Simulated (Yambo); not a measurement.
System: rocksalt PbS, space group Fm-3m (No. 225), 2 atoms in the primitive cell; cubic a = 5.931 Å. Starting point: LDA, PseudoDojo 0.4.1 SR LDA standard, no spin polarisation, no spin-orbit coupling, 6×6×6 k mesh, 762 eV cutoff, fixed occupations (Yambo 5.3.0). Many-body step: HF with cutoff of exchange and Vxc 56 Ry.

In LDA the smallest gap over these k points is 0.24 eV, with direct gaps of 0.24 eV at L, 7.19 eV at X and 7.20 eV at Γ.

**What does HF give?**

Over the k points that were corrected, the smallest gap goes from 0.24 eV in LDA (direct at L) to 4.32 eV in HF (direct at L), a change of +4.08 eV. Counted from the valence top, the lowest empty level moves by +4.08 eV at L, +5.81 eV at X and +5.39 eV at Γ; over the 16 points that were corrected the shifts run from +4.08 to +5.81 eV: a spread of 1.73 eV on a mean of 4.67 eV, so one scissor shift doesn't describe this level. Only two empty levels a point were corrected, so a higher one could drop under them. The top filled level also moves against the valence top, by −2.36 eV at X. Down to 3.4 eV under the top, the filled levels drop by about 0.72 eV more for each eV of depth, so the valence band is stretched by about 72 %.

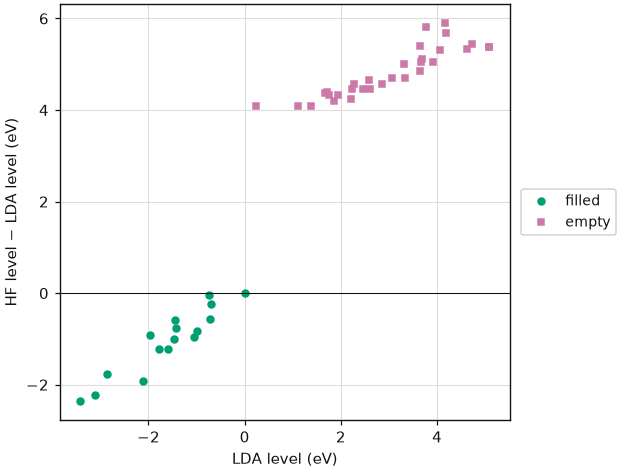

Change of each level from LDA to HF against its LDA energy, both sets counted from their own valence top.

| k point | LDA direct gap (eV) | HF direct gap (eV) |
| --- | --- | --- |
| L | 0.24 | 4.32 |
| X | 7.19 | 15.36 |
| Γ | 7.20 | 14.51 |

Hartree-Fock has no screening and overstates gaps by far. The potentials hold a filled d shell without the s and p states of that shell, which can shift GW and Hartree-Fock gaps by tenths of an eV. Spin-orbit coupling is left out, which matters for Pb. The k mesh is thin for exact exchange.

Run time: the Yambo run behind this (2 atoms in its input) needed 24 s on one thread of Arm Neoverse V1. The host was shared, so the time is rough. The ground-state run before it isn't counted.
